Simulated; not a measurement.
# Bands by layer and vacuum level of bilayer T-TaS2, part 3 of 3

Aim: the bands that angle-resolved photoemission would see on bilayer T-TaS2, and the vacuum level. The plain 1×1 cell leaves out the charge-density wave that the real sheet forms.

DFT, PBEsol, plane-wave PAW, default files, scalar-relativistic (the session's first sound run).

So far, work function, upper face (eV): step 2 (relaxing the atoms) 5.12; step 3 (layer-resolved bands, DOS and potential) 5.17.

### Step 4. With spin–orbit coupling

This step: DFT, PBEsol, plane-wave PAW, default files, with spin-orbit coupling.

Spin–orbit coupling splits and shifts levels of heavy atoms, so the bands are solved again with spinors.

Contents of input.yaml:

```yaml
crystal:
  lattice:
    - [3.3500000002, 0.0, 0.0]
    - [-1.6750000001, 2.9011851028, 0.0]
    - [0.0, 0.0, 23.79]
  atoms:
    - { symbol: S, position: [0.3333333333, 0.6666666667, 0.6795338687] }
    - { symbol: Ta, position: [0.0, 0.0, 0.6157588361] }
    - { symbol: S, position: [0.6666666667, 0.3333333333, 0.5520556623] }
    - { symbol: S, position: [0.3333333333, 0.6666666667, 0.4479443377] }
    - { symbol: Ta, position: [0.0, 0.0, 0.3842411639] }
    - { symbol: S, position: [0.6666666667, 0.3333333333, 0.3204661313] }
kpoints:
  mp_grid: { grid: [12, 12, 1] }
  band_path:
    path:
      - [0.3333333333333, 0.3333333333333, 0.0]
      - [0.0, 0.0, 0.0]
      - [0.5, 0.0, 0.0]
      - [0.3333333333333, 0.3333333333333, 0.0]
    npoints: 20
scf:
  occupations: { method: fermi_dirac, width: 0.02 }
  n_extra_bands: 16
hamiltonian:
  xc: pbesol
  pseudopotentials: { kind: paw_fr }
output:
  forces: true
  write_potential: true
  volumetric_format: []
  fatbands: true
magnetization:
  noncollinear: true
  spin_orbit: true
```

On the command line:

```sh
> dft run input.yaml --threads 4 --pin off --max-ram 10240MiB --backend cpu --events-out ev --progress --plain --runs-dir out
```

Numbers of over 12 decimals in the logs are rounded to 6 here.

Output:

```text
[...]
non-collinear run that drives no moment, with spin-orbit: no starting moment large enough to seed its density (crystal.atoms[].spin), no starting occupations that ask for one, no magnetisation constraint and no magnetic field, so the semilocal B_xc is pinned to zero
Crystal: 6 atoms, lattice volume = 231.214 Å³
Basis set: ecut = 420 eV, 4567 PW (Γ), exchange–correlation on 48×48×320 points (8 copies of the dense FFT grid, shifted against one another)
Bands: 66, of which v1, the nominal top of the filled ones, is band 50 counted from 1 (49 counted from 0)
Symmetry: 12 space group operations + 12 with time reversal
[...]
k-points: 19 of 144
Projection manifold: j_resolved (fully-relativistic pseudo-atomic orbitals)
[...]
SCF iter   1: F=—  HF=-23204.242899 eV  |F-HF|=—  |Δ(HF+E_count)|=         —  Δρ=3.31e-2  dr2=3.12e0  dr2_m=0.00e0 (ungated)  ethr=3.10e-3  |M|=0.00e0 ∫|m|=0.00e0 μB  |m|>n=0.0e0 m-floor=0.0e0 τ_xc=0.0e0  β_m=1.00  ⟨swp⟩=8.6  Hψ=3582  notcnv=0  defer=20
[...]
spin=Noncollinear: LDOS preconditioning applied to the charge; magnetization (m_x, m_y, m_z) channels mix plain (no charge-response kernel on spin).
SCF iter   2: F=—  HF=-23203.632336 eV  |F-HF|=—  |Δ(HF+E_count)|=   6.11e-1  Δρ=1.98e-2  dr2=1.28e0  dr2_m=0.00e0 (ungated)  ethr=3.10e-3  |M|=0.00e0 ∫|m|=0.00e0 μB  |m|>n=0.0e0 m-floor=0.0e0 τ_xc=0.0e0  β_m=0.84  ⟨swp⟩=3.9  Hψ=1747  notcnv=0  defer=136
[...]
SCF iter   8: F=-23203.258137 eV  HF=-23203.258137 eV  |F-HF|=1.04e-8  |Δ(HF+E_count)|=   1.21e-8  Δρ=3.03e-6  dr2=2.79e-8  dr2_m=0.00e0 (ungated)  ethr=2.00e-10  |M|=0.00e0 ∫|m|=0.00e0 μB  |m|>n=0.0e0 m-floor=0.0e0 τ_xc=0.0e0  ⟨swp⟩=22.5  Hψ=5921  notcnv=0
SCF 1 converged in 8 iterations: F = -23203.258137 eV  dr2 = 2.79e-8
[...]
SCF converged after 8 iterations
Magnetization: |M| = 0.0000 μB,  M = (+0.0000, +0.0000, +0.0000) μB
Absolute magnetization: 0.0000 μB (∫|m|)
  site 0: m = (+0.0000, +0.0000, +0.0000) μB, |m| = 0.0000 μB  (R = 1.01 Å)
  site 1: m = (+0.0000, +0.0000, +0.0000) μB, |m| = 0.0000 μB  (R = 1.01 Å)
  site 2: m = (+0.0000, +0.0000, +0.0000) μB, |m| = 0.0000 μB  (R = 1.01 Å)
  site 3: m = (+0.0000, +0.0000, +0.0000) μB, |m| = 0.0000 μB  (R = 1.01 Å)
  site 4: m = (+0.0000, +0.0000, +0.0000) μB, |m| = 0.0000 μB  (R = 1.01 Å)
  site 5: m = (+0.0000, +0.0000, +0.0000) μB, |m| = 0.0000 μB  (R = 1.01 Å)
Free energy (F): -23203.258137 eV
[...]
Internal energy: -23203.253089 eV  (E = F + TS)
E sigma→0 (E₀):  -23203.255613 eV
Entropy (-TS):   -0.005048 eV (-0.841 meV/atom)
Fermi energy:    2.589645 eV
[...]
--- Forces (eV/Å), atoms counted from 1 ---
  atom   1  S      0.00000000     0.00000000     0.15527633
  atom   2  Ta     0.00000000     0.00000000     0.01767848
  atom   3  S      0.00000000    -0.00000000     0.08653732
  atom   4  S     -0.00000000     0.00000000    -0.08653732
  atom   5  Ta    -0.00000000    -0.00000000    -0.01767848
  atom   6  S     -0.00000000    -0.00000000    -0.15527633
  max |Σ_I F_I| component: 5.55e-17 eV/Å
--- Band table (eV; the first three rows and the last of 19) ---
  k-point 0: bands = [... 46 lower, 2.0107, 2.0107, 2.6056, 2.6056, 2.6676, 2.6676, 2.6941, 2.6941, ... 12 higher]
  k-point 1: bands = [... 46 lower, 1.5353, 1.5353, 2.7065, 2.7065, 2.7918, 2.7918, 3.1251, 3.1251, ... 12 higher]
  k-point 2: bands = [... 46 lower, 1.1250, 1.1250, 2.4473, 2.4473, 2.5825, 2.5825, 3.6287, 3.6287, ... 12 higher]
  k-point 18: bands = [... 46 lower, -0.5429, -0.5429, 3.9172, 3.9172, 3.9229, 3.9229, 3.9323, 3.9323, ... 12 higher]
```

The job ended after 1.8 min (4 threads of Arm Neoverse V2, shared host; peak memory 1.6 GiB; 7 min of CPU time).

Numbers from this step:

```yaml
free_energy: -23203.2581 eV
energy_at_zero_smearing: -23203.2556 eV
smearing_term_ts: 0.005048 eV
fermi_energy: 2.590 eV
work_function_upper_face: 5.168 eV
work_function_lower_face: 5.168 eV
```

Electronic bands along the path, in eV, zero at the Fermi level; # counts the bands kept:

```tsv
point	#21	#22	#23	#24	#25	#26	#27	#28
K	1.33	1.33	1.33	1.33	1.34	1.34	1.66	1.66
Γ	0.02	0.02	0.08	0.08	0.10	0.10	0.14	0.14
M	-1.19	-1.19	-0.91	-0.91	2.49	2.49	2.50	2.50
K	1.33	1.33	1.33	1.33	1.34	1.34	1.66	1.66
```

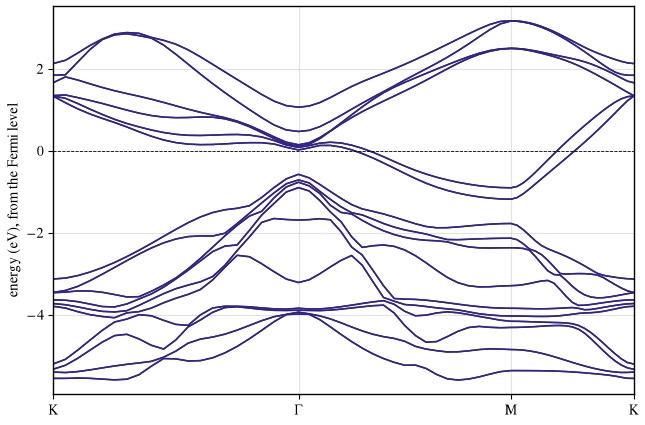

Electronic bands along the path.

Side by side:

```tsv
quantity	this run	base run	difference
work function, upper face (eV)	5.1682	5.1695	-0.00130
work function, lower face (eV)	5.1682	5.1695	-0.00130
```

Of the bands kept, 4 cross the Fermi level on this path (spinor bands, one electron each).

### Step 5. Summary of results

| Item | Value |
| --- | --- |
| work function | 5.17 eV |

In words: The Fermi level of bilayer T-TaS2 lies 5.17 eV below the vacuum. At 21.2 eV the valence spectrum has its highest listed peaks within 10.8 eV at 0.2 eV (Ta 5d), 2.5 eV (S 3p), 3.9 eV (Ta 5d) and 5.2 eV (Ta 5d). At 1486.7 eV the valence spectrum has its highest listed peaks within 13 eV at 0.2 eV (Ta 5d), 2.5 eV (mixed, S 3p leading), 3.9 eV (Ta 5d) and 5.3 eV (Ta 5d). The shell named is the one with most of the intensity, cross sections included, not always the one with most states there. In the main run, from 1486.7 eV towards hard X-rays the S 3s share grows by 8 points, as its cross section falls more slowly with photon energy than those of the shells it gains on. With spin-orbit coupling on, the work function stays within 0.02 eV. The run has no spin polarisation and ends without a clear gap; magnetic or distorted states weren't searched for. This material forms a charge-density wave below an ordering temperature, which the 1×1 cell can't hold. The in-plane lattice is the parent's, not this functional's own. Small or evenly spaced maxima in the DOS and spectra can be ripples of the k-mesh.

[Logs are printed without paths, hosts, clocks, repeated set-up lines and the standing remarks that a program may print on its own settings, such as how far it seeks lower states.]

[Hosts, paths, dates, database ids (printed as entryN), source tags and the programs' standing remarks are cut or masked in the printed files.]

[Maps of the electrostatic potential energy from the program leave out the sawtooth potential of an applied field or a dipole correction, so their vacuum need not be flat; work functions include it.]
